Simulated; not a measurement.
# BaTiO3 (Barioperovskite): the gap up the ladder of methods

What gap does each level of theory give for BaTiO3 (Barioperovskite), and in what time?

Calculated with an electronic-structure code; density functionals, hybrids and G0W0, plane waves, PAW.

## Step 1: Starting point

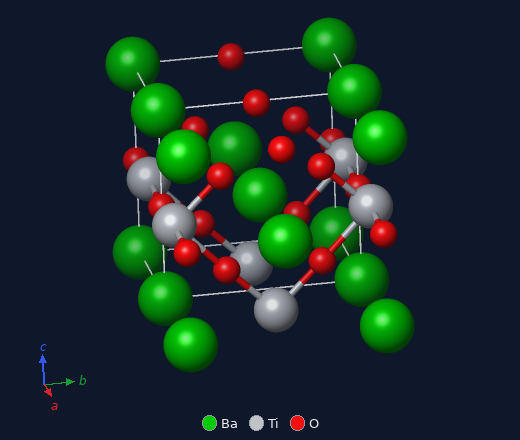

Start, viewed slightly off an axis; barium green, titanium light grey, oxygen red. 2×1×1 cells are drawn. This picture shows the conventional cell, with its axes. Some periodic images of atoms are drawn too.

The cell and positions come from the Crystallography Open Database and are kept as given unless a step says otherwise. Spin-orbit coupling is left out unless a step names it. The default PAW set here is soft_2. Its files were made with PBE.

## Step 2: LDA on the 6×6×6 mesh

Levels along a band path and on the mesh show where this functional puts the band edges.

This step: DFT, LDA, plane waves, PAW.

input.yaml reads:

```yaml
crystal:
  lattice:
    - [3.9855, 0.0, 0.0]
    - [0.0, 2.8369, 2.84515]
    - [0.0, -2.8369, 2.84515]
  atoms:
    - { symbol: Ba, position: [0.0, 0.0, 0.0] }
    - { symbol: Ti, position: [0.5, 0.5124, 0.5124] }
    - { symbol: O, position: [0.0, 0.4874, 0.4874] }
    - { symbol: O, position: [0.5, 0.50524, 0.99184] }
    - { symbol: O, position: [0.5, 0.99184, 0.50524] }
kpoints:
  mp_grid: { grid: [6, 6, 6] }
  band_path:
    path:
      - [[0.0, 0.0, 0.0], [0.0, 0.5, 0.5], [0.0, 0.50144773, 0.49855227]]
      - [[0.0, 0.49855227, -0.49855227], [0.0, 0.0, 0.0], [0.5, 0.0, 0.0], [0.5, 0.49855227, -0.49855227]]
      - [[0.5, 0.50144773, 0.49855227], [0.5, 0.5, 0.5], [0.0, 0.5, 0.5]]
      - [[0.0, 0.0, 0.0], [0.0, 0.5, 0.0], [0.5, 0.5, 0.0], [0.5, 0.0, 0.0], [0.5, 0.5, 0.5]]
    npoints: 10
hamiltonian:
  xc: lda
scf:
  occupations: { method: fermi_dirac, width: 0.02 }
  n_extra_bands: 5
output:
  eigenvalues: true
  write_density: true
  write_potential: true
  elf: true
  volumetric_format: npy
```

Launch:

```sh
> dft run input.yaml --threads 3 --pin off --max-ram 92160MiB --backend cuda --events-out ev --progress --plain --runs-dir out --devices 1 --max-vram 13GiB
```

Numbers of over 12 decimals in the logs are rounded to 6 here.

Log:

```text
scf.n_extra_bands = 5 over 20 filled bands (N_el = 40.0): the run solves 25 bands
GPUs: using 1 of 1 available (devices: 1).
Engine: dft, x86_64-unknown-linux-gnu
Pseudopotentials: kind: paw
Pseudopotential: Ba, paw, valence charge 10, recommended cutoff 420 eV (normal), Ba.paw
Pseudopotential: Ti, paw, valence charge 12, recommended cutoff 420 eV (normal), Ti.paw
Pseudopotential: O, paw, valence charge 6, recommended cutoff 420 eV (normal), O.paw
Functional definition: SPW92
  exchange = slater_x
  correlation = pw_c
device memory: the entry about to start is reckoned to put 1.8 GiB on a device that reports 71.0 GiB free (of which the cap on the GPU budget leaves the run 13.0 GiB)
GPU FFT provider: cuFFT
GPU libraries: cuBLAS 13.8.2, cuFFT 12.4.0, cuSOLVER 12.3.4
Crystal: 5 atoms, lattice volume = 64.337 Å³
Basis set: ecut = 420 eV, 1249 PW (Γ)
Bands: 25, of which v1, the nominal top of the filled ones, is band 20 counted from 1 (19 counted from 0)
Symmetry: 4 space group operations
Space group: Amm2 (ITA 38), of the structure as read, at distance tolerance 4.0e-5 Å
k-points: 52 of 216 (time reversal used)
Non-local potential: Ba, projectors of the file, l = 0: 3, l = 1: 2, l = 2: 2, l = 3: 2
Non-local potential: Ti, projectors of the file, l = 0: 3, l = 1: 2, l = 2: 3, l = 3: 1
Non-local potential: O, projectors of the file, l = 0: 2, l = 1: 2, l = 2: 1
PAW form: soft (Blöchl's): semilocal exchange-correlation on the pseudo side does not see the compensation charge
PAW frozen core: Ba, regenerated for the run's functional, and the local potential with it (the file was generated under x = pbe(κ = 0.804, μ = 0.219515), c = pbe(β = 0.066725))
PAW frozen core: Ti, regenerated for the run's functional, and the local potential with it (the file was generated under x = pbe(κ = 0.804, μ = 0.219515), c = pbe(β = 0.066725))
PAW frozen core: O, regenerated for the run's functional, and the local potential with it (the file was generated under x = pbe(κ = 0.804, μ = 0.219515), c = pbe(β = 0.066725))
PAW one-centre angular grid: Ba, 194 points (default); XC on 64 Gauss nodes
PAW one-centre angular grid: Ti, 590 points (default); XC on 64 Gauss nodes
PAW one-centre angular grid: O, 110 points (default); XC on 64 Gauss nodes
Initial density: superposition of atomic densities (neutral atoms: chi_scale 0, normalization atom), corrected by the library's trained network
Initial wavefunctions: pseudopotential atomic-orbital guess
GPU buffer pool allocated for 19683 grid points (all kernels)
GPU transforms: local potential and band sums: pruned to the plane-wave sphere, on 27×27×27
Functional: x = slater, c = lda
SCF iter   1: F=—  HF=-9904.445636 eV  |F-HF|=—  |Δ(HF+E_count)|=         —  Δρ=1.93e-2  dr2=2.36e-1  ethr=1.77e-3  ⟨swp⟩=6.6  Hψ=6610  notcnv=0
preconditioner: auto → Resta (q_TF=auto, 2.521 Å⁻¹)  ε∞=6.0  [insulator: Δε(μ)=1.571 eV  Ē_g=11.721 eV  σ=0.020 eV  W_gap=1.00  n_scr=18 (ndim 8)  ℏωp=26.2 eV  f_vac=0.000  D(μ)=0.00/eV (n_scr^D=0)  ε∞_Penn≈6.0]
SCF iter   2: F=—  HF=-9904.403741 eV  |F-HF|=—  |Δ(HF+E_count)|=   4.19e-2  Δρ=6.09e-3  dr2=2.99e-2  ethr=5.90e-4  ⟨swp⟩=2.8  Hψ=2506  notcnv=0  defer=51
SCF iter   3: F=—  HF=-9904.399439 eV  |F-HF|=—  |Δ(HF+E_count)|=   4.30e-3  Δρ=2.15e-3  dr2=3.92e-3  ethr=7.48e-5  ⟨swp⟩=2.0  Hψ=1839  notcnv=0  defer=52
SCF iter   4: F=—  HF=-9904.398741 eV  |F-HF|=—  |Δ(HF+E_count)|=   6.98e-4  Δρ=1.91e-4  dr2=3.59e-5  ethr=9.79e-6  ⟨swp⟩=2.0  Hψ=2256  notcnv=0  defer=52
SCF iter   5: F=—  HF=-9904.398707 eV  |F-HF|=—  |Δ(HF+E_count)|=   3.43e-5  Δρ=3.16e-5  dr2=7.33e-7  ethr=8.96e-8  ⟨swp⟩=2.4  Hψ=2159  notcnv=0  defer=52
SCF iter   6: F=-9904.398706 eV  HF=-9904.398707 eV  |F-HF|=1.06e-8  |Δ(HF+E_count)|=   2.30e-7  Δρ=6.61e-6  dr2=2.53e-8  ethr=2.50e-10  ⟨swp⟩=8.4  Hψ=5233  notcnv=0
SCF 1 converged in 6 iterations: F = -9904.398706 eV  dr2 = 2.53e-8
[...]
device memory: the entry about to start is reckoned to put 2.2 GiB on a device that reports 74.0 GiB free (of which the cap on the GPU budget leaves the run 13.0 GiB)
NSCF: frozen V_eff on 114 k-points, pencils in batches of 32, up to order 112
SCF converged after 6 iterations
Free energy (F): -9904.398706 eV
Harris-Foulkes:  -9904.398707 eV  (|F-HF|=1.06e-8)
Internal energy: -9904.398706 eV  (E = F + TS)
E sigma→0 (E₀):  -9904.398706 eV
Fermi energy:    10.800626 eV
--- Per-component energies (eV) ---
  E_band       = -151.865174
  E_kinetic    = 964.489160
  E_local      = -2107.464345  (includes V_loc(G=0)·N_el)
  E_nonlocal   = 215.994807
  E_hartree    = 816.240515
  E_xc         = -484.726582
  E_vxc        = -541.949364  (∫ρ·V_xc dr)
  E_paw        = -6494.582077  (= ΣΔE_a)
  E_vpaw       = -315.423392  (= ΣTr[D̂ρ^β])
  E_aug_tail   = 0.007514  (compensation charges beyond the density's cutoff)
  E_ewald      = -2815.256928
  E_core_change = 0.899230  (= ΣΔE_core)
  E_smearing   = -0.000000  (= −TS)
  E_closure    = -0.000000  (closes the sum)
  Σ components = -9904.398706   (vs F -9904.398706, Δ=0.00e0)
--- Band table (eV; the first three rows and the last of 52) ---
  k-point 0: bands = [... 16 lower, 8.7470, 9.5542, 9.6641, 9.7099, 11.6994, 11.7627, 11.9265, 13.9824, ... 1 higher]
  k-point 1: bands = [... 16 lower, 8.5896, 9.0924, 9.4158, 9.5392, 11.8207, 12.2277, 12.3012, 14.0171, ... 1 higher]
  k-point 2: bands = [... 16 lower, 8.2374, 8.3343, 9.1860, 9.2777, 11.8942, 13.0398, 13.0824, 14.0166, ... 1 higher]
  k-point 51: bands = [... 16 lower, 7.5371, 9.8249, 9.8637, 9.8739, 14.0569, 14.0985, 14.1100, 16.5348, ... 1 higher]
```

It took 5.7 s on 1 × NVIDIA H100 80GB HBM3 (shared by 6 runs) with 3 threads of AMD EPYC 7R13 (Zen 3), shared host; peak memory 0.94 GiB.

Reading the cycles: dr2 is the Hartree energy of the density residual (eV), the measure of convergence; HF is the Harris–Foulkes estimate of the energy, which meets the free energy F at convergence.

This step gave:

```yaml
filled_bands: 20
gap: 1.826 eV
valence_top_at: T
conduction_bottom_at: Γ
least_direct_gap: 1.989 eV
```

Over mesh and path the gap is 1.826 eV, from k = (0.500, 0.500, 0.500) to k = Γ. The least direct gap found is 1.989 eV, at k = Γ.

## Step 3: LDA+SOC on the 6×6×6 mesh

This run has two-component orbitals with spin-orbit coupling.

This step: DFT, LDA with spin-orbit coupling, plane waves, PAW.

input.yaml, the sections that differ from step 2:

```yaml
kpoints:
  mp_grid: { grid: [6, 6, 6] }
  band_path:
    path:
      - [0.0, 0.0, 0.0]
      - [0.0, 0.5, 0.5]
      - [0.5, 0.0, 0.0]
      - [0.5, 0.49855227, -0.49855227]
      - [0.5, 0.50144773, 0.49855227]
    npoints: 1
scf:
  occupations: { method: fixed }
  n_extra_bands: 10
magnetization:
  noncollinear: true
  spin_orbit: true
# crystal, hamiltonian, output: as in step 2
```

Log:

```text
[...]
GPUs: using 1 of 1 available (devices: 1).
[...]
non-collinear run that drives no moment, with spin-orbit: no starting moment large enough to seed its density (crystal.atoms[].spin), no starting occupations that ask for one, no magnetisation constraint and no magnetic field, so the semilocal B_xc is pinned to zero
[...]
GPU FFT provider: cuFFT
GPU libraries: cuBLAS 13.8.2, cuFFT 12.4.0, cuSOLVER 12.3.4
Crystal: 5 atoms, lattice volume = 64.337 Å³
Basis set: ecut = 420 eV, 1249 PW (Γ)
Bands: 50, of which v1, the nominal top of the filled ones, is band 40 counted from 1 (39 counted from 0)
Symmetry: 4 space group operations + 4 with time reversal
[...]
k-points: 52 of 216 (time reversal used)
Projection manifold: j_resolved (fully-relativistic pseudo-atomic orbitals)
[...]
GPU buffer pool allocated for 19683 grid points (all kernels)
[...]
Absolute magnetization: 0.0000 μB (∫|m|)
  site 0: m = (+0.0000, +0.0000, +0.0000) μB, |m| = 0.0000 μB  (R = 1.14 Å)
  site 1: m = (+0.0000, +0.0000, +0.0000) μB, |m| = 0.0000 μB  (R = 0.79 Å)
  site 2: m = (+0.0000, +0.0000, +0.0000) μB, |m| = 0.0000 μB  (R = 0.82 Å)
  site 3: m = (+0.0000, +0.0000, +0.0000) μB, |m| = 0.0000 μB  (R = 0.79 Å)
  site 4: m = (+0.0000, +0.0000, +0.0000) μB, |m| = 0.0000 μB  (R = 0.79 Å)
Free energy (F): -9909.056044 eV
[...]
Internal energy: -9909.056044 eV  (E = F + TS)
E sigma→0 (E₀):  -9909.056044 eV
Fermi energy:    9.875604 eV
[...]
--- Band table (eV; the first three rows and the last of 52) ---
  k-point 0: bands = [... 36 lower, 9.6709, 9.6709, 9.7425, 9.7425, 11.6968, 11.6968, 11.7625, 11.7625, ... 6 higher]
  k-point 1: bands = [... 36 lower, 9.4065, 9.4164, 9.5461, 9.5616, 11.8184, 11.8206, 12.2222, 12.2288, ... 6 higher]
  k-point 2: bands = [... 36 lower, 9.1790, 9.1801, 9.2823, 9.2853, 11.8930, 11.8936, 13.0336, 13.0383, ... 6 higher]
  k-point 51: bands = [... 36 lower, 9.8612, 9.8612, 9.8756, 9.8756, 14.0558, 14.0558, 14.0971, 14.0971, ... 6 higher]
[key lines of the parts left out:]
SCF converged after 9 iterations
Magnetization: |M| = 0.0000 μB,  M = (+0.0000, +0.0000, +0.0000) μB
```

Elapsed: 8 s, on 1 × NVIDIA H100 80GB HBM3 (shared by 6 runs) with 3 threads; peak memory 1.1 GiB.

Numbers from this step:

```yaml
gap: 1.821 eV
valence_top_at: A_0
conduction_bottom_at: Γ
least_direct_gap: 1.954 eV
```

Over mesh and listed points the gap is 1.821 eV, from k = (0.500, 0.499, -0.499) to k = Γ. The least direct gap found is 1.954 eV, at k = Γ. LDA+SOC against LDA: 1.821 − 1.826 = −0.005 eV, with the same mesh, set of files (read in its fully relativistic form for the spin-orbit run) and cutoff, and both edges at the same k points. The spin-orbit run sees mesh and listed points alone, so its gap is an upper bound: the coupling can move an edge off these points, the more so as this crystal has no centre of inversion, and the change over the zone, its sign included where it is small, is not known.

## Step 4: r2SCAN on the 6×6×6 mesh

r2SCAN is a meta-GGA: it depends on the kinetic-energy density as well as on the density and its gradient.

This step: DFT, r2SCAN, plane waves, PAW.

Changes to input.yaml since step 3:

```diff
@@ -22,14 +22,7 @@
 hamiltonian:
-  xc: lda
+  xc: r2scan
 scf:
   occupations: { method: fixed }
-  n_extra_bands: 10
-magnetization:
-  noncollinear: true
-  spin_orbit: true
+  n_extra_bands: 5
 output:
   eigenvalues: true
-  write_density: true
-  write_potential: true
-  elf: true
-  volumetric_format: npy
```

Log:

```text
[...]
GPUs: using 1 of 1 available (devices: 1).
[...]
GPU FFT provider: cuFFT
GPU libraries: cuBLAS 13.8.2, cuFFT 12.4.0, cuSOLVER 12.3.4
Crystal: 5 atoms, lattice volume = 64.337 Å³
Basis set: ecut = 500 eV, 1639 PW (Γ), exchange–correlation on 120×120×120 points (64 copies of the dense FFT grid, shifted against one another)
[...]
--- Band table (eV; the first three rows and the last of 52) ---
  k-point 0: bands = [... 16 lower, 8.8051, 9.6333, 9.7218, 9.7648, 12.2071, 12.2643, 12.4136, 14.3110, ... 1 higher]
  k-point 1: bands = [... 16 lower, 8.6644, 9.1638, 9.4917, 9.5988, 12.3179, 12.6993, 12.7684, 14.3417, ... 1 higher]
  k-point 2: bands = [... 16 lower, 8.3388, 8.4351, 9.2506, 9.3290, 12.3859, 13.4793, 13.5208, 14.3412, ... 1 higher]
  k-point 51: bands = [... 16 lower, 7.5938, 9.8946, 9.9341, 9.9449, 14.4874, 14.5287, 14.5418, 17.2958, ... 1 higher]
[key lines of the parts left out:]
SCF converged after 8 iterations
Free energy (F): -10183.795324 eV
Fermi energy:    9.944863 eV
```

The job ended after 7.9 s (1 × NVIDIA H100 80GB HBM3 (shared by 6 runs) with 3 threads; peak memory 0.96 GiB; 8 s of CPU time).

This step gave:

```
gap                  : 2.262 eV
valence top at       : k = (-0.500, -0.500, -0.500)
conduction bottom at : Γ
least direct gap     : 2.442 eV
```

Over mesh and listed points the gap is 2.262 eV, from k = (-0.500, -0.500, -0.500) to k = Γ. The least direct gap found is 2.442 eV, at k = Γ. r2SCAN against LDA: 2.262 − 1.826 = +0.436 eV. The runs also differ in plane-wave cutoff (420 eV and 500 eV), so how much of this comes from the functional alone is not known.

## Step 5: HSE06 on the 4×4×4 mesh

HSE06 mixes in a quarter of exact exchange at short range.

This step: DFT, HSE06, plane waves, PAW.

Changes to input.yaml since step 4:

```diff
@@ -12,3 +12,3 @@
 kpoints:
-  mp_grid: { grid: [6, 6, 6] }
+  mp_grid: { grid: [4, 4, 4] }
   band_path:
@@ -22,3 +22,3 @@
 hamiltonian:
-  xc: r2scan
+  xc: hse06
 scf:
```

Log:

```text
[...]
GPUs: using 1 of 1 available (devices: 1).
[...]
davidson cushion auto → on  (no smearing: the cushion is to keep the highest requested band from converging to the state above it; pin scf.eigensolver.cushion to override)
[...]
GPU FFT provider: cuFFT
GPU libraries: cuBLAS 13.8.2, cuFFT 12.4.0, cuSOLVER 12.3.4
Crystal: 5 atoms, lattice volume = 64.337 Å³
Basis set: ecut = 420 eV, 1249 PW (Γ)
[...]
Fermi energy:    9.237404 eV
[...]
--- Band table (eV; the first three rows and the last of 21) ---
  k-point 0: bands = [... 16 lower, 8.0438, 8.9483, 9.0298, 9.0749, 12.5471, 12.6069, 12.7546, 14.6780, ... 1 higher]
  k-point 1: bands = [... 16 lower, 7.7382, 7.9556, 8.6554, 8.7448, 12.7090, 13.5323, 13.5893, 14.7159, ... 1 higher]
  k-point 2: bands = [... 16 lower, 7.3152, 7.5094, 8.4058, 8.4724, 12.7837, 14.3928, 14.4225, 14.7127, ... 1 higher]
  k-point 20: bands = [... 16 lower, 6.7758, 9.1849, 9.2241, 9.2374, 15.1285, 15.1815, 15.1967, 17.5381, ... 1 higher]
[key lines of the parts left out:]
Free energy (F): -10163.439218 eV
```

It took 22 s on 1 × NVIDIA H100 80GB HBM3 (shared by 6 runs) with 3 threads; peak memory 1.2 GiB.

This step gave:

```
gap                     : 3.310 eV
valence top at          : A_0
conduction bottom at    : Γ
least direct gap        : 3.472 eV
exact-exchange fraction : 0.25
```

Over mesh and listed points the gap is 3.310 eV, from k = (0.500, 0.499, -0.499) to k = Γ. The least direct gap found is 3.472 eV, at k = Γ. HSE06 against LDA: 3.310 − 1.826 = +1.484 eV. The runs also differ in mesh (6×6×6 and 4×4×4), so how much of this comes from the functional alone is not known.

## Step 6: PBE0 on the 4×4×4 mesh

PBE0 mixes in a quarter of exact exchange at all distances.

This step: DFT, PBE0, plane waves, PAW.

Changes to input.yaml since step 5:

```diff
@@ -22,3 +22,3 @@
 hamiltonian:
-  xc: hse06
+  xc: pbe0
 scf:
```

Log:

```text
[...]
GPUs: using 1 of 1 available (devices: 1).
[...]
GPU FFT provider: cuFFT
GPU libraries: cuBLAS 13.8.2, cuFFT 12.4.0, cuSOLVER 12.3.4
Crystal: 5 atoms, lattice volume = 64.337 Å³
Basis set: ecut = 420 eV, 1249 PW (Γ)
Bands: 25, of which v1, the nominal top of the filled ones, is band 20 counted from 1 (19 counted from 0)
Symmetry: 4 space group operations
[...]
k-points: 21 of 64 (time reversal used)
[...]
Fermi energy:    8.846330 eV
[...]
--- Band table (eV; the first three rows and the last of 21) ---
  k-point 0: bands = [... 16 lower, 7.6617, 8.5694, 8.6513, 8.6970, 12.9018, 12.9626, 13.1119, 15.0416, ... 1 higher]
  k-point 1: bands = [... 16 lower, 7.3438, 7.5589, 8.2729, 8.3631, 13.0658, 13.9040, 13.9619, 15.0804, ... 1 higher]
  k-point 2: bands = [... 16 lower, 6.9112, 7.1041, 8.0220, 8.0895, 13.1411, 14.7779, 14.8080, 15.0773, ... 1 higher]
  k-point 20: bands = [... 16 lower, 6.3755, 8.7934, 8.8333, 8.8463, 15.5183, 15.5719, 15.5872, 17.9081, ... 1 higher]
[key lines of the parts left out:]
Free energy (F): -10162.923369 eV
```

Run time: 12 s. Hardware: 1 × NVIDIA H100 80GB HBM3 (shared by 6 runs) with 3 threads; peak memory 1.2 GiB; 16 s of CPU time.

Numbers from this step:

```yaml
gap: 4.055 eV
valence_top_at: A_0
conduction_bottom_at: Γ
least_direct_gap: 4.205 eV
exact_exchange_fraction: 0.25
```

Over mesh and listed points the gap is 4.055 eV, from k = (0.500, 0.499, -0.499) to k = Γ. The least direct gap found is 4.205 eV, at k = Γ. PBE0 against HSE06: 4.055 − 3.310 = +0.745 eV, with the same mesh, files and cutoff, and both edges at the same k points.

## Step 7: G0W0@LDA, 4×4×4 mesh, 509 empty bands, screening to 230 eV

G0W0 replaces the xc potential by a self-energy built once from the orbitals of the start. Levels are corrected in the window of bands that the input names, at points of the mesh.

This step: G0W0 on LDA, plane waves, PAW.

input.yaml reads:

```yaml
crystal:
  lattice:
    - [3.9855, 0.0, 0.0]
    - [0.0, 2.8369, 2.84515]
    - [0.0, -2.8369, 2.84515]
  atoms:
    - { symbol: Ba, position: [0.0, 0.0, 0.0] }
    - { symbol: Ti, position: [0.5, 0.5124, 0.5124] }
    - { symbol: O, position: [0.0, 0.4874, 0.4874] }
    - { symbol: O, position: [0.5, 0.50524, 0.99184] }
    - { symbol: O, position: [0.5, 0.99184, 0.50524] }
kpoints:
  mp_grid: { grid: [4, 4, 4] }
hamiltonian:
  xc: lda
scf:
  occupations: { method: fixed }
gw:
  n_empty_bands: 509
  ecut_chi: 230.0
  qp_bands: [v2, c2]
  qp_kpoints: band_edges
  screening: { model: contour_deformation }
```

Log:

```text
GPUs: using 1 of 1 available (devices: 1).
[...]
GPU FFT provider: cuFFT
GPU libraries: cuBLAS 13.8.2, cuFFT 12.4.0, cuSOLVER 12.3.4
Crystal: 5 atoms, lattice volume = 64.337 Å³
Basis set: ecut = 420 eV, 1249 PW (Γ)
Bands: 25, of which v1, the nominal top of the filled ones, is band 20 counted from 1 (19 counted from 0)
Symmetry: 4 space group operations
[...]
k-points: 21 of 64 (time reversal used)
[...]
1    22     12.6419   -14.0416    -6.7362   -21.9581  0.7077    13.8600    13.8223  root
[...]
20    19      9.8648   -25.7593     4.4451   -20.8941  0.7067     9.4407     9.4447  root
    20    20      9.8753   -25.7542     4.4373   -20.8989  0.7066     9.4534     9.4573  root
    20    21     14.0510   -14.6758    -8.0145   -23.8535  0.6627    15.2728    15.2142  root
    20    22     14.0927   -14.7025    -8.0927   -23.9588  0.6598    15.3164    15.2562  root
[key lines of the parts left out:]
SCF converged after 8 iterations
Free energy (F): -9904.388729 eV
Fermi energy:    9.875320 eV
```

Wall time 55 s (1 × NVIDIA H100 80GB HBM3 (shared by 6 runs) with 3 threads); peak memory 2.1 GiB.

Numbers from this step:

| Quantity | Value |
| --- | --- |
| bands summed | 529 |
| RPA ε∞ on this mesh (eigenvalues) | 6.481, 6.547, 6.608 |
| plane waves in the screening matrix | 485 |
| G0W0 gap over the corrected points | 3.471 eV |
| k of the valence top | -0.5, -0.5, -0.5 |
| k of the conduction bottom | 0, 0, 0 |
| starting gap on the mesh | 1.817 eV |
| Z at the valence top | 0.7066 |
| Z at the conduction bottom | 0.7301 |
| least direct G0W0 gap over the corrected points | 3.646 eV |

Over 15 of 21 irreducible mesh points the G0W0 gap is 3.471 eV, from k = (-0.500, -0.500, -0.500) to k = Γ. The LDA gap of this run on the mesh is 1.817 eV. The two states that bound the G0W0 gap lie that far apart at the start, so the correction of the gap is 3.471 − 1.817 = +1.654 eV.

(Continued in part 2 of 2.)

[Paths, hosts, dates, memory and timing lines, banners, echoed tables and standing remarks are left out of the program output.]

[Logs are printed without paths, hosts, clocks, repeated set-up lines and the standing remarks that a program may print on its own settings, such as how far it seeks lower states.]

[Runs of the session that timed out or met a known fault of the program may be left out.]

[Cells called generated may have been cut or substituted from an entry of the Crystallography Open Database or the Materials Project.]

[Hosts, paths, dates, database ids (printed as entryN), source tags and the programs' standing remarks are cut or masked in the printed files.]

[Where an RPA ε∞ is given, it is that of the G0W0 mesh and is not shown converged in it. Names of k-points follow the symmetry that the program found, which can be lower than the space group named. Band edges on a path are those of the sampled points; other points can move an edge, and change direct to indirect where valleys lie close.]

[Hybrid gaps are those of their k-mesh and are not shown converged in it.]
